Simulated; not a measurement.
Single-point calculation of Li$_{3}$Sb

Li$_{3}$Sb (I4/mmm, 4 atoms in the cell), computed with DFT, PBEsol, all-electron LAPW, scalar-relativistic; levels at fixed fractional wave vectors of a strained or displaced cell, no spin polarisation.

The structure derives from an entry of the Crystallography Open Database. It belongs to a series of runs on one base structure; here: film at in-plane strain -0.01. Figures and captions count atoms from 1; the log counts them from 0 in places.

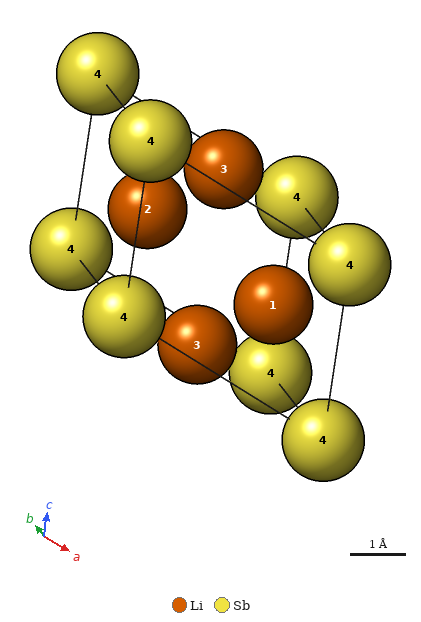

Fig. 1: The structure as given in the input (spheres-only view of the reduced cell, seen slightly off an axis; atoms are numbered from 1 in the order of the input).

Input file
```yaml
crystal:
  lattice:
    - [3.21189186297, 3.21189186297, 0.0]
    - [-3.21189186297, 3.21189186297, 0.0]
    - [0.0, 3.21189186297, 3.27700157472]
  atoms:
    - { symbol: Li, position: [0.25, 0.75, 0.5] }
    - { symbol: Li, position: [0.75, 0.25, 0.5] }
    - { symbol: Li, position: [0.5, 0.5, 0.0] }
    - { symbol: Sb, position: [0.0, 0.0, 0.0] }
kpoints:
  mp_grid: { grid: [6, 6, 6] }
scf:
  occupations: { method: fixed }
  convergence: { dr2_threshold: 1.0e-10 }
hamiltonian:
  xc: pbesol
  pseudopotentials: { kind: all_electron, lapw: { basis_error: 0.0005 } }
output:
  forces: true
  stress: true
  eigenstates:
    kpoints:
      - [0.0, 0.0, 0.0]
      - [-0.5, 0.5, 0.0]
      - [-0.5, -0.5, -0.5]
      - [0.0, 0.0, -0.5]
      - [-0.070029139, -0.070029138, 0.0]
      - [-0.070029139, 0.070029138, 0.070029138]
      - [0.0, -0.140058277, -0.070029139]
      - [-0.070029139, -0.070029138, -0.140058277]
      - [-0.070029139, 0.070029138, -0.070029139]
      - [-0.140058277, 0.0, -0.070029139]
      - [0.0, -0.5, -0.5]
      - [0.0, 0.5, 0.0]
      - [-0.5, 0.0, 0.0]
      - [-0.5, 0.0, -0.5]
  eigenvalues: true
```

Machine: 1 thread of Intel Xeon @ 2.90GHz (Ice Lake), 64 GiB of memory available, shared host.

Launch command:
```bash
dft run input.yaml --threads 1 --pin off --max-ram 3072MiB --backend cpu --events-out ev --progress --plain --runs-dir out
```

Log
```
LAPW: plane waves up to 6.753 Å⁻¹, error target 5.0e-4 eV per atom; small_component_spin mean_spin; Li in spheres of 1.136 Å, 3 of its electrons in bands, Dirac shells []; Sb in spheres of 1.664 Å, 23 of its electrons in bands, Dirac shells [] (how accurate: hamiltonian.pseudopotentials.lapw.basis_error, Limitations)
Engine: dft, x86_64-unknown-linux-gnu
Pseudopotentials: kind: all_electron
Pseudopotential: Li, LAPW, valence charge 3, lapw/all_electron/scalar/gaussian/Li, Koelling and Harmon's equation, gaussian nucleus
Pseudopotential: Sb, LAPW, valence charge 23, lapw/all_electron/scalar/gaussian/Sb, Koelling and Harmon's equation, gaussian nucleus
Functional definition: PBEsol
  exchange = pbesol_x
  correlation = pbesol_c
davidson cushion auto → on  (no smearing: the cushion is to keep the highest requested band from converging to the state above it; pin scf.eigensolver.cushion to override)
Crystal: 4 atoms, lattice volume = 67.613 Å³
Basis set: ecut = 173.74219457410103 eV, 339 PW (Γ), exchange–correlation at level 2
Bands: 20, of which v1, the nominal top of the filled ones, is band 16 counted from 1 (15 counted from 0)
Symmetry: 16 space group operations
Space group: I4/mmm (ITA 139), of the structure as read, at distance tolerance 4.1e-5 Å
k-points: 30 of 216
Non-local potential: Li, projectors of the file, none
Non-local potential: Sb, projectors of the file, none
Initial density: superposition of atomic densities (chi_scale 0.1, normalization cell, long waves kept (reshape's long-wave potential 0.00 eV rms))
Initial wavefunctions: plane waves of lowest kinetic energy (no species holds an atomic orbital)
Functional: x = pbesol(κ = 0.804, μ = 0.12345679012345678), c = pbesol(β = 0.046)
iter 1 solved again at ethr=5.68e-4 eV; its pass at ethr=1.00e-1 eV (dr2=1.82e-1 eV) is discarded
SCF iter   1: F=—  HF=-176903.501091 eV  |F-HF|=—  |Δ(HF+E_count)|=         —  Δρ=1.03e-2  dr2=1.82e-1  ethr=5.68e-4  ⟨swp⟩=2.6  Hψ=4059  notcnv=0
preconditioner: auto → none  [insulator: Δε(μ)=0.840 eV  Ē_g=7.679 eV  n_scr=14 (ndim 8)  ℏωp=12.8 eV  f_vac=0.000  ε∞_Penn≈3.8]
SCF iter   2: F=—  HF=-176903.432986 eV  |F-HF|=—  |Δ(HF+E_count)|=   6.81e-2  Δρ=4.05e-3  dr2=2.51e-2  ethr=5.67e-4  ⟨swp⟩=2.1  Hψ=1804  notcnv=0
iter 3 solved again at ethr=7.28e-7 eV; its pass at ethr=7.85e-5 eV (dr2=2.33e-4 eV) is discarded
SCF iter   3: F=—  HF=-176903.426449 eV  |F-HF|=—  |Δ(HF+E_count)|=   6.54e-3  Δρ=5.41e-4  dr2=2.33e-4  ethr=7.28e-7  ⟨swp⟩=3.1  Hψ=3248  notcnv=0  defer=1
SCF iter   4: F=—  HF=-176903.426388 eV  |F-HF|=—  |Δ(HF+E_count)|=         —  Δρ=2.29e-4  dr2=7.98e-5  ethr=7.27e-7  ⟨swp⟩=3.0  Hψ=1959  notcnv=0
the basis was enlarged: its passes take 180.0 KiB over the memory plan, 1 of 1 planned eigensolver slots
SCF iter   5: F=—  HF=-176903.426354 eV  |F-HF|=—  |Δ(HF+E_count)|=   3.35e-5  Δρ=4.17e-5  dr2=1.32e-6  ethr=2.49e-7  ⟨swp⟩=2.4  Hψ=1815  notcnv=0
SCF iter   6: F=—  HF=-176903.426355 eV  |F-HF|=—  |Δ(HF+E_count)|=   5.27e-7  Δρ=4.98e-6  dr2=1.52e-8  ethr=4.13e-9  ⟨swp⟩=3.1  Hψ=1978  notcnv=0
SCF iter   7: F=—  HF=-176903.426355 eV  |F-HF|=—  |Δ(HF+E_count)|=   2.08e-8  Δρ=3.66e-7  dr2=1.26e-10  ethr=4.74e-11  ⟨swp⟩=3.4  Hψ=2025  notcnv=0
SCF iter   8: F=-176903.426355 eV  HF=-176903.426355 eV  |F-HF|=0.00e0  |Δ(HF+E_count)|=  2.91e-11  Δρ=3.83e-8  dr2=8.52e-13  ethr=1.90e-12 (applied; sched 1.00e-12)  ⟨swp⟩=2.6  Hψ=1823  notcnv=0
SCF 1 converged in 8 iterations: F = -176903.426355 eV  dr2 = 8.52e-13
NSCF: frozen V_eff on 14 k-points
SCF converged after 8 iterations
Free energy (F): -176903.426355 eV
Harris-Foulkes:  -176903.426355 eV  (|F-HF|=0.00e0)
Internal energy: -176903.426355 eV  (E = F + TS)
E sigma→0 (E₀):  -176903.426355 eV
Fermi energy:    6.902443 eV
--- Per-component energies (eV) ---
  E_band       = -1223.236167
  E_kinetic    = 186382.094566
  E_xc         = -4716.197744
  E_electrostatic = -358569.323177  (all electrons and nuclei)
  E_smearing   = -0.000000  (= −TS)
  E_closure    = 0.000000  (closes the sum)
  E_atoms      = -176890.362511  (free atoms, spherical and without spin; not in F)
  Σ components = -176903.426355   (vs F -176903.426355, Δ=0.00e0)
  Basis errors (estimates in eV, not in F): energy 1.7e-4 per atom: plane waves 1.6e-4 (8.4e-5 summed), levels above the bands 0.0e0, relativity 8.6e-10, radial functions 1.4e-5, core shells 3.2e-11; eigenvalues (radial functions only) 9.7e-7; not estimated: angular momenta, meshes, grids; target (lapw.basis_error) 5.0e-4; muffin-tin radii Li 1.136 Å, Sb 1.664 Å
--- Forces (eV/Å), atoms counted from 1 ---
  atom   1  Li     0.00000000     0.00000000     0.00000000
  atom   2  Li     0.00000000     0.00000000    -0.00000000
  atom   3  Li     0.00000000     0.00000000     0.00000000
  atom   4  Sb     0.00000000    -0.00000000     0.00000000
  max |Σ_I F_I| component: 1.04e-17 eV/Å
--- Stress (GPa, compression-positive) ---
        0.484393       0.000000       0.000000
        0.000000       0.484393       0.000000
        0.000000       0.000000       0.030830
  P = ⅓ Tr σ = 0.3332 GPa (3.332 kbar)
--- Band table (eV; the first three rows and the last of 30) ---
  k-point 0: bands = ["-136.0012", "-89.0256", "-89.0234", "-89.0234", "-39.3547", "-38.5002", "-38.4893", "-20.9466", "-20.9466", "-20.9446", "-20.9342", "-20.9323", "-2.5616", "6.8857", "6.8857", "6.9024", "9.3920", "9.8517", "9.8517", "9.8910"]
  k-point 1: bands = ["-136.0012", "-89.0256", "-89.0234", "-89.0234", "-39.3546", "-38.4995", "-38.4901", "-20.9458", "-20.9458", "-20.9444", "-20.9344", "-20.9320", "-2.3712", "5.7626", "6.0318", "6.0318", "9.6686", "9.9307", "10.9340", "11.0570"]
  k-point 2: bands = ["-136.0012", "-89.0256", "-89.0234", "-89.0234", "-39.3542", "-38.4981", "-38.4917", "-20.9442", "-20.9442", "-20.9442", "-20.9349", "-20.9314", "-1.9047", "4.1588", "5.0535", "5.0535", "8.1604", "10.0063", "12.7302", "12.7302"]
  k-point 29: bands = ["-136.0012", "-89.0256", "-89.0235", "-89.0235", "-39.3540", "-38.4957", "-38.4941", "-20.9455", "-20.9442", "-20.9408", "-20.9336", "-20.9325", "-1.5423", "3.6771", "4.2233", "4.3809", "8.7410", "10.8843", "11.4381", "13.1467"]
```

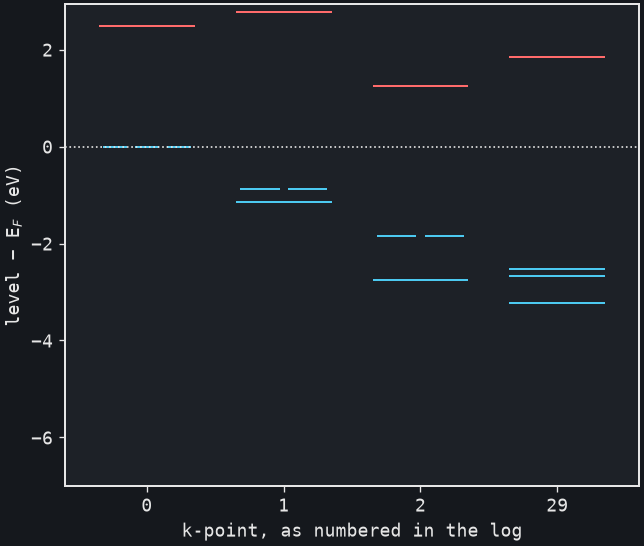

Fig. 2: Kohn–Sham levels near the Fermi level (dotted) at the few k-points that the log prints; levels within 0.02 eV of each other stand side by side. Among these points the highest filled and lowest empty levels are 1.26 eV apart; the gap on the full mesh, 0.68 eV, has an edge at a point that isn't printed.

Summary

| quantity | value |
| --- | --- |
| outcome | converged |
| space group (tolerance 0.01 Å) | I4/mmm (139) |
| electrons in bands (core shells apart) | 32 |
| free energy | −176903.4264 eV |
| Fermi energy | 6.902 eV |
| gap on the k-point mesh | 0.68 eV |
| pressure | 0.33 GPa |
| largest force (length of the vector) | under 0.001 eV/Å |
| wall time | 8.1 s |
| peak memory | 0.33 GiB |
